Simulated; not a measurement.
Run report: MoTe$_{2}$, single-point calculation

The run: single-point calculation of MoTe$_{2}$ (P6₃/mmc, 12 atoms in the cell). Method and program: DFT, RPBE, dispersion d3bj, plane waves, PAW, no spin polarisation.

The structure derives from an entry of the Crystallography Open Database. Figures and captions count atoms from 1; the log counts them from 0 in places.

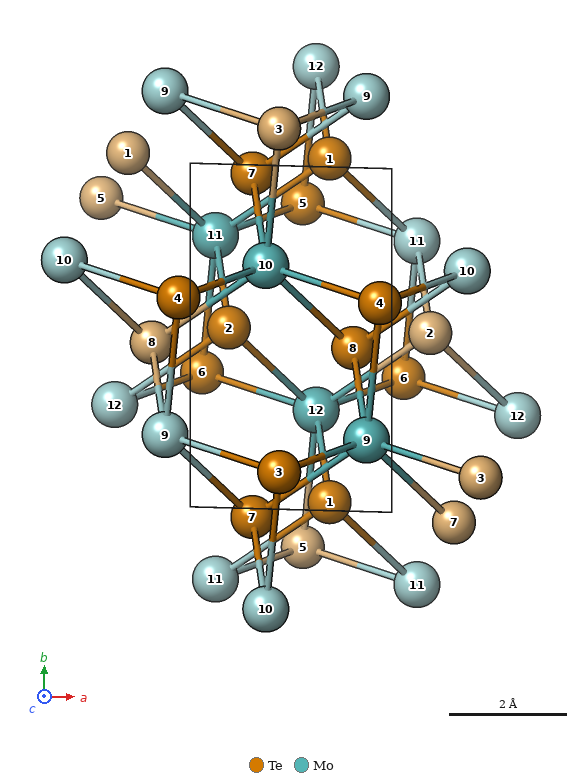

Fig. 1: The structure (ball-and-stick view of the cell of the calculation, along the c axis; neighbours outside the cell are drawn fainter; atoms are numbered from 1 in the order of the input). An atom can appear more than once, as a periodic image. Near neighbours in the periodic cell (some may lie outside the picture): Te has 3 Mo at 2.72 Å; Mo has 6 Te at 2.72 Å.

## Input file
```yaml
crystal:
  lattice:
    - [-3.4964011427, 0.0, 0.0]
    - [0.0, 6.0559444228, 0.0]
    - [1.7482005713, -3.0279722114, -13.7008448036]
  atoms:
    - { symbol: Te, position: [0.6913299239, 0.0246632572, 0.3826598478] }
    - { symbol: Te, position: [0.1913299239, 0.5246632572, 0.3826598478] }
    - { symbol: Te, position: [0.4413299239, 0.1079965906, 0.8826598478] }
    - { symbol: Te, position: [0.9413299239, 0.6079965906, 0.8826598478] }
    - { symbol: Te, position: [0.5586700761, 0.8920034094, 0.1173401522] }
    - { symbol: Te, position: [0.0586700761, 0.3920034094, 0.1173401522] }
    - { symbol: Te, position: [0.3086700761, 0.9753367428, 0.6173401522] }
    - { symbol: Te, position: [0.8086700761, 0.4753367428, 0.6173401522] }
    - { symbol: Mo, position: [0.875, 0.2083333333, 0.75] }
    - { symbol: Mo, position: [0.375, 0.7083333333, 0.75] }
    - { symbol: Mo, position: [0.125, 0.7916666667, 0.25] }
    - { symbol: Mo, position: [0.625, 0.2916666667, 0.25] }
kpoints:
  mp_grid: { grid: [8, 8, 8] }
hamiltonian:
  xc: rpbe
  dispersion: d3bj
scf:
  occupations: { method: gaussian, width: 0.15 }
  mixing: { preconditioner: kerker_dos }
output:
  forces: true
  eigenvalues: true
  stress: true
```

Machine: 2 threads of Arm Neoverse V2, 24 GiB of memory available, shared host.

Command:
```bash
dft run input.yaml --threads 2 --pin off --max-ram 5120MiB --backend cpu --events-out ev --progress --plain --runs-dir out
```

## The program's output
```
Engine: dft, aarch64-unknown-linux-gnu
Pseudopotentials: kind: paw
Pseudopotential: Te, paw, valence charge 16, recommended cutoff 420 eV (normal), Te.paw
Pseudopotential: Mo, paw, valence charge 14, recommended cutoff 420 eV (normal), Mo.paw
Functional definition: RPBE
  parameter kappa = 0.804
  parameter beta = 0.06672455060314922
  exchange = rpbe_x(kappa = kappa, mu = beta*pi^2/3)
  correlation = pbe_c(beta = beta)
Crystal: 12 atoms, lattice volume = 290.102 Å³
Basis set: ecut = 420 eV, 5671 PW (Γ), exchange–correlation on 48×90×192 points (8 copies of the dense FFT grid, shifted against one another)
Bands: 111, of which v1, the nominal top of the filled ones, is band 92 counted from 1 (91 counted from 0)
Symmetry: 16 space group operations
Space group: P63/mmc (ITA 194), of the structure as read, at distance tolerance 6.6e-5 Å
k-points: 95 of 512
Non-local potential: Te, projectors of the file, l = 0: 2, l = 1: 2, l = 2: 2, l = 3: 2
Non-local potential: Mo, projectors of the file, l = 0: 3, l = 1: 2, l = 2: 2, l = 3: 1
PAW form: soft (Blöchl's): semilocal exchange-correlation on the pseudo side does not see the compensation charge
PAW frozen core: Te, regenerated for the run's functional, and the local potential with it (the file was generated under x = pbe(κ = 0.804, μ = 0.2195149727645171), c = pbe(β = 0.06672455060314922))
PAW frozen core: Mo, regenerated for the run's functional, and the local potential with it (the file was generated under x = pbe(κ = 0.804, μ = 0.2195149727645171), c = pbe(β = 0.06672455060314922))
PAW one-centre angular grid: Te, 590 points (default); XC on 64 Gauss nodes
PAW one-centre angular grid: Mo, 590 points (default); XC on 64 Gauss nodes
Initial density: superposition of atomic densities (neutral atoms: chi_scale 0, normalization atom), corrected by the library's trained network
Initial wavefunctions: pseudopotential atomic-orbital guess
Functional: x = rpbe, c = pbe(β = 0.06672455060314922)
SCF iter   1: F=—  HF=-75798.365355 eV  |F-HF|=—  |Δ(HF+E_count)|=         —  Δρ=4.47e-3  dr2=1.73e-2  ethr=1.77e-3  ⟨swp⟩=6.7  Hψ=39226  notcnv=0
SCF iter   2: F=—  HF=-75798.386753 eV  |F-HF|=—  |Δ(HF+E_count)|=   2.14e-2  Δρ=2.48e-3  dr2=1.14e-2  ethr=9.42e-6  ⟨swp⟩=2.9  Hψ=22585  notcnv=0  defer=2
SCF iter   3: F=—  HF=-75798.404792 eV  |F-HF|=—  |Δ(HF+E_count)|=   1.80e-2  Δρ=3.26e-3  dr2=1.08e-1  ethr=6.21e-6  ⟨swp⟩=2.0  Hψ=14280  notcnv=0  defer=2  recentre
automatic band count: iteration 3 solves 107 bands in place of 111: the levels show a gap, and the empty bands left out lie too high to hold charge; the band table lists the bands solved (type scf.n_extra_bands for more)
SCF iter   4: F=—  HF=-75798.394417 eV  |F-HF|=—  |Δ(HF+E_count)|=   1.04e-2  Δρ=5.63e-4  dr2=7.26e-4  ethr=6.21e-6  ⟨swp⟩=2.4  Hψ=15459  notcnv=0  defer=2
SCF iter   5: F=—  HF=-75798.394936 eV  |F-HF|=—  |Δ(HF+E_count)|=   5.19e-4  Δρ=1.04e-4  dr2=1.55e-5  ethr=3.94e-7  ⟨swp⟩=2.0  Hψ=12713  notcnv=0  defer=2
SCF iter   6: F=—  HF=-75798.395168 eV  |F-HF|=—  |Δ(HF+E_count)|=   2.32e-4  Δρ=2.65e-5  dr2=1.25e-6  ethr=8.41e-9  ⟨swp⟩=3.0  Hψ=19481  notcnv=0  defer=8
SCF iter   7: F=-75798.395172 eV  HF=-75798.395172 eV  |F-HF|=1.76e-7  |Δ(HF+E_count)|=   3.70e-6  Δρ=5.79e-6  dr2=8.45e-8  ethr=5.43e-11  ⟨swp⟩=7.6  Hψ=44615  notcnv=0
SCF 1 converged in 7 iterations: F = -75798.395172 eV  dr2 = 8.45e-8
  greatest PAW one-centre occupation: 0.998 electrons in one spin orbital (limit 2), on the Mo atom at site 11 (counted from 0), in its partial waves of l = 0
```

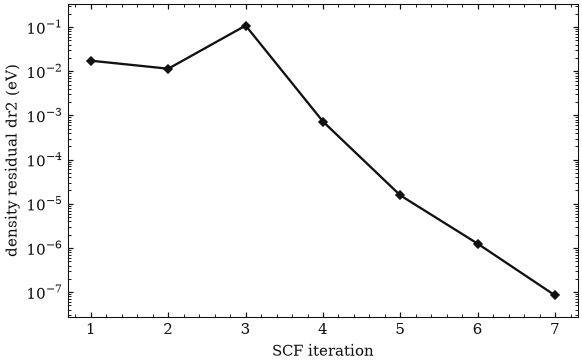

Fig. 2: Convergence of the self-consistent field: density residual dr2 against the SCF iteration. The residual comes down, with one marked jump up, by a factor of about 9, at step 3.

```
SCF converged after 7 iterations
Free energy (F): -75798.395172 eV
Harris-Foulkes:  -75798.395172 eV  (|F-HF|=1.76e-7)
Internal energy: -75798.395132 eV  (E = F + TS)
E sigma→0 (E₀):  -75798.395152 eV
Entropy (-TS):   -0.000040 eV (-0.003 meV/atom)
Fermi energy:    13.513680 eV
--- Per-component energies (eV) ---
  E_band       = -2172.776544
  E_kinetic    = 3219.146496
  E_local      = -13866.537904  (includes V_loc(G=0)·N_el)
  E_nonlocal   = -1916.941658
  E_hartree    = 7878.889931
  E_xc         = -1734.750270
  E_vxc        = -1754.679307  (∫ρ·V_xc dr)
  E_paw        = -50205.102342  (= ΣΔE_a)
  E_vpaw       = -3611.542774  (= ΣTr[D̂ρ^β])
  E_aug_tail   = -0.001104  (compensation charges beyond the density's cutoff)
  E_ewald      = -19139.180800
  E_disp       = -33.241275  (pairwise vdW)
  E_core_change = -0.676206  (= ΣΔE_core)
  E_smearing   = -0.000040  (= −TS)
  E_closure    = -0.000000  (closes the sum)
  Σ components = -75798.395172   (vs F -75798.395172, Δ=0.00e0)
--- Forces (eV/Å), atoms counted from 1 ---
  atom   1  Te     0.00000000    -0.00013186     0.62833303
  atom   2  Te     0.00000000    -0.00013186     0.62833303
  atom   3  Te     0.00000000     0.00013186     0.62833303
  atom   4  Te     0.00000000     0.00013186     0.62833303
  atom   5  Te    -0.00000000    -0.00013186    -0.62833303
  atom   6  Te    -0.00000000    -0.00013186    -0.62833303
  atom   7  Te    -0.00000000     0.00013186    -0.62833303
  atom   8  Te    -0.00000000     0.00013186    -0.62833303
  atom   9  Mo    -0.00000000    -0.00033850    -0.00000000
  atom  10  Mo    -0.00000000    -0.00033850    -0.00000000
  atom  11  Mo    -0.00000000     0.00033850    -0.00000000
  atom  12  Mo     0.00000000     0.00033850    -0.00000000
  max |Σ_I F_I| component: 1.11e-16 eV/Å
--- Stress (GPa, compression-positive) ---
      -20.257100      -0.000000       0.000000
        0.000000     -20.256755      -0.000000
        0.000000      -0.000000     -15.418748
  P = ⅓ Tr σ = -18.6442 GPa (-186.442 kbar)
--- Band table (eV; the first three rows and the last of 95) ---
  k-point 0: bands = ["-47.6693", "-47.6693", "-47.6592", "-47.6592", "-23.6465", "-23.6465", "-23.6359", "-23.6359", "-23.6353", "-23.6353", "-23.6258", "-23.6258", "-23.6255", "-23.6255", "-23.6251", "-23.6251", "-23.6112", "-23.6112", "-23.6029", "-23.6029", "-23.5829", "-23.5829", "-23.5776", "-23.5776", "-23.5746", "-23.5746", "-23.5712", "-23.5712", "-23.5685", "-23.5684", "-23.5616", "-23.5616", "-23.5610", "-23.5610", "-23.5584", "-23.5584", "-23.5507", "-23.5488", "-23.5425", "-23.5409", "-23.5409", "-23.5406", "-23.5285", "-23.5285", "-21.8424", "-21.8424", "-21.8299", "-21.8299", "-21.7725", "-21.7725", "-21.7112", "-21.7112", "-21.6832", "-21.6832", "-21.6829", "-21.6829", "-0.0130", "0.4317", "0.7826", "1.4593", "2.2922", "2.2922", "2.6080", "2.6080", "7.0820", "7.3599", "7.3599", "8.1025", "8.1025", "8.6394", "9.6193", "9.6193", "9.8231", "10.6863", "10.6863", "11.1326", "11.1326", "11.3730", "11.3730", "11.3945", "11.3946", "12.0109", "12.1381", "12.1382", "12.1513", "12.1513", "12.1867", "12.1868", "12.7318", "12.7318", "13.0016", "13.1860", "14.4914", "14.4914", "14.8358", "14.8358", "16.0656", "16.0656", "16.2264", "16.2264", "16.2494", "16.2494", "16.2587", "16.2587", "16.6029", "16.6029", "16.6557"]
  k-point 1: bands = ["-47.6693", "-47.6693", "-47.6592", "-47.6592", "-23.6466", "-23.6463", "-23.6359", "-23.6359", "-23.6353", "-23.6353", "-23.6260", "-23.6257", "-23.6255", "-23.6255", "-23.6251", "-23.6251", "-23.6113", "-23.6112", "-23.6029", "-23.6029", "-23.5832", "-23.5825", "-23.5782", "-23.5770", "-23.5747", "-23.5744", "-23.5711", "-23.5711", "-23.5686", "-23.5686", "-23.5623", "-23.5610", "-23.5608", "-23.5608", "-23.5585", "-23.5585", "-23.5507", "-23.5489", "-23.5424", "-23.5409", "-23.5409", "-23.5406", "-23.5287", "-23.5283", "-21.8424", "-21.8424", "-21.8299", "-21.8299", "-21.7725", "-21.7725", "-21.7112", "-21.7112", "-21.6832", "-21.6832", "-21.6829", "-21.6829", "-0.0033", "0.3906", "0.8317", "1.4398", "2.2648", "2.3255", "2.5756", "2.6345", "7.1208", "7.2905", "7.4330", "8.0905", "8.1250", "8.5115", "9.4516", "9.7704", "9.9678", "10.6604", "10.7136", "11.1045", "11.1741", "11.3738", "11.3738", "11.3937", "11.3937", "11.9325", "12.1375", "12.1400", "12.1401", "12.1587", "12.1849", "12.1850", "12.6563", "12.8080", "13.0207", "13.1835", "14.4793", "14.5058", "14.7547", "14.9108", "16.0272", "16.0679", "16.0679", "16.2055", "16.2055", "16.3086", "16.3086", "16.4637", "16.5049", "16.5944", "16.5944"]
  k-point 2: bands = ["-47.6693", "-47.6693", "-47.6592", "-47.6592", "-23.6468", "-23.6462", "-23.6358", "-23.6358", "-23.6354", "-23.6354", "-23.6261", "-23.6256", "-23.6254", "-23.6254", "-23.6252", "-23.6251", "-23.6114", "-23.6111", "-23.6029", "-23.6028", "-23.5835", "-23.5822", "-23.5786", "-23.5765", "-23.5749", "-23.5744", "-23.5709", "-23.5709", "-23.5690", "-23.5690", "-23.5629", "-23.5605", "-23.5605", "-23.5605", "-23.5587", "-23.5587", "-23.5505", "-23.5491", "-23.5422", "-23.5409", "-23.5408", "-23.5408", "-23.5290", "-23.5281", "-21.8424", "-21.8424", "-21.8299", "-21.8298", "-21.7725", "-21.7725", "-21.7112", "-21.7112", "-21.6832", "-21.6832", "-21.6829", "-21.6829", "0.0258", "0.3065", "0.9392", "1.3836", "2.2444", "2.3629", "2.5389", "2.6541", "7.2346", "7.2348", "7.4973", "8.0854", "8.1590", "8.2380", "9.2917", "9.8873", "10.2908", "10.6393", "10.7380", "11.0880", "11.2243", "11.3760", "11.3760", "11.3912", "11.3913", "11.7205", "12.1178", "12.1453", "12.1454", "12.1614", "12.1797", "12.1798", "12.5927", "12.8734", "13.0625", "13.1755", "14.4706", "14.5204", "14.6811", "14.9698", "15.8741", "16.0749", "16.0749", "16.1645", "16.1645", "16.3666", "16.3666", "16.3769", "16.5697", "16.5697", "16.7317"]
  k-point 94: bands = ["-47.6592", "-47.6592", "-47.6592", "-47.6592", "-23.6468", "-23.6468", "-23.6462", "-23.6462", "-23.6261", "-23.6261", "-23.6256", "-23.6256", "-23.6114", "-23.6114", "-23.6111", "-23.6111", "-23.6029", "-23.6029", "-23.6028", "-23.6028", "-23.5835", "-23.5835", "-23.5822", "-23.5822", "-23.5787", "-23.5787", "-23.5765", "-23.5765", "-23.5749", "-23.5749", "-23.5744", "-23.5744", "-23.5629", "-23.5629", "-23.5605", "-23.5605", "-23.5409", "-23.5409", "-23.5408", "-23.5408", "-23.5290", "-23.5290", "-23.5281", "-23.5281", "-21.8300", "-21.8300", "-21.8300", "-21.8300", "-21.7725", "-21.7725", "-21.7725", "-21.7725", "-21.7111", "-21.7111", "-21.7110", "-21.7110", "2.2444", "2.2444", "2.3629", "2.3629", "2.5389", "2.5389", "2.6541", "2.6541", "7.2348", "7.2348", "7.4973", "7.4973", "8.0853", "8.0853", "8.1590", "8.1590", "9.2917", "9.2917", "9.8873", "9.8873", "10.6394", "10.6394", "10.7380", "10.7380", "11.0880", "11.0880", "11.2243", "11.2243", "12.1179", "12.1179", "12.1615", "12.1615", "12.5927", "12.5927", "12.8734", "12.8734", "14.4706", "14.4706", "14.5204", "14.5204", "14.6810", "14.6810", "14.9697", "14.9697", "15.8741", "15.8741", "16.3769", "16.3769", "16.7317", "16.7317", "16.9397"]
```

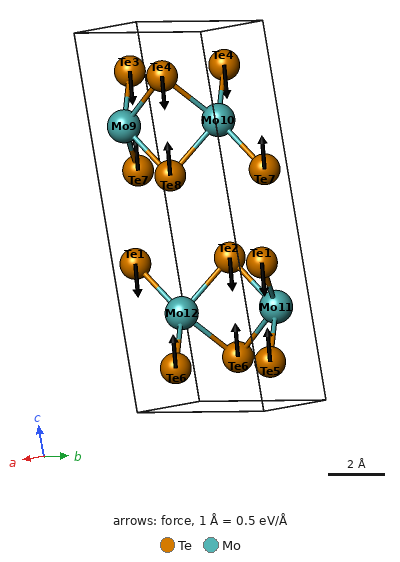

Fig. 3: Forces on the atoms as black arrows (ball-and-stick view of the cell of the calculation, seen at an oblique angle; atoms are numbered from 1 in the order of the input). The largest act on all 8 Te atoms (0.63 eV/Å). The geometry is not a stationary point of this energy.

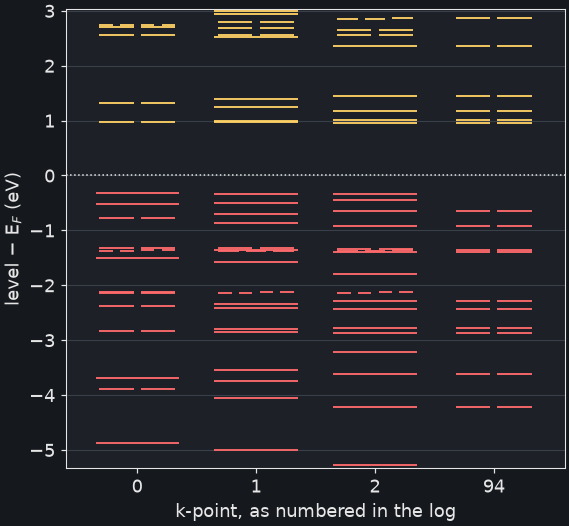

Fig. 4: Kohn–Sham levels near the Fermi level (dotted) at the few k-points that the log prints; levels within 0.02 eV of each other stand side by side. Among these points the highest filled and lowest empty levels are 1.28 eV apart; the gap on the full mesh, 0.63 eV, has an edge at a point that isn't printed.

## Results in brief

```tsv
quantity	value
outcome	converged
space group (tolerance 0.01 Å)	P6₃/mmc (194)
electrons treated	184
free energy	−75798.3952 eV
Fermi energy	13.514 eV
gap on the k-point mesh	0.63 eV
pressure	−18.64 GPa
largest force (length of the vector)	0.628 eV/Å
wall time	59 s (CPU time 2 min)
peak memory	2 GiB
```

Settings chosen away from the usual ones: scf.mixing.preconditioner set to kerker_dos; hamiltonian.xc set to rpbe (from pbe); scf.occupations.width set to 0.15 (from 0.05); basis.ecutwfc removed. The cell is under a tension of 18.6 GPa at this level, so it is not at its equilibrium volume.
